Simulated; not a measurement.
# How much light does one layer of ZrS₂ absorb?

A sheet of ZrS₂, a = 3.686 Å in the plane. Its cell was built from a single layer of TiS₂, with all Ti replaced by Zr. The program computed the response with LDA, for independent particles, on a mesh of 15 × 15 × 1 k-points, with Gaussian lines of 0.08 eV full width, widened afterwards by a Gaussian of 0.20 eV. The curve is for a free sheet in a vacuum, with light falling on it at a right angle.

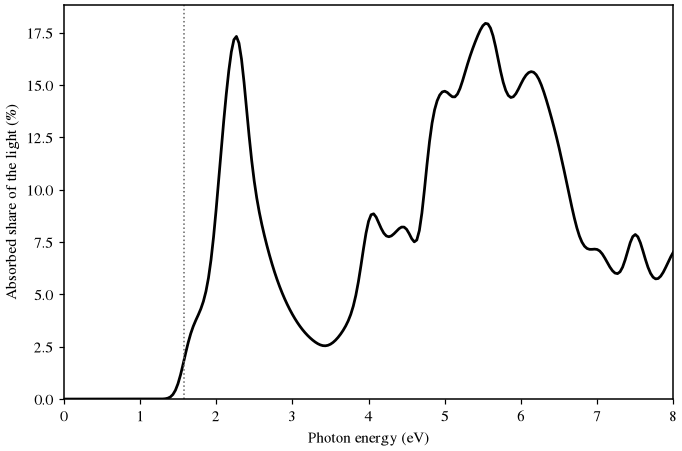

The dotted line marks the smallest vertical gap on the mesh, 1.58 eV. In the range drawn absorption is strongest at 5.5 eV, where the sheet takes up 17.9 % of the light. The first maximum lies at 2.3 eV with 17.3 %. At 3 eV it absorbs 4.1 %.

The attraction between electron and hole, which binds excitons especially strongly in sheets, is left out. Local fields are left out too. The smallest gap of all, 1.08 eV on the mesh, is indirect; the weak absorption that sets in there needs phonons and is missing here. LDA as a rule gives too small a gap, which the missing attraction, strong in sheets, offsets in part.

The run (SCF and optical response, LDA, ZrS2, 3 atoms, k-mesh 8×8×1, cutoff 420 eV, dense mesh 15×15×1) took 11 s on 4 threads of Intel Xeon 6975P-C (Granite Rapids), shared host.
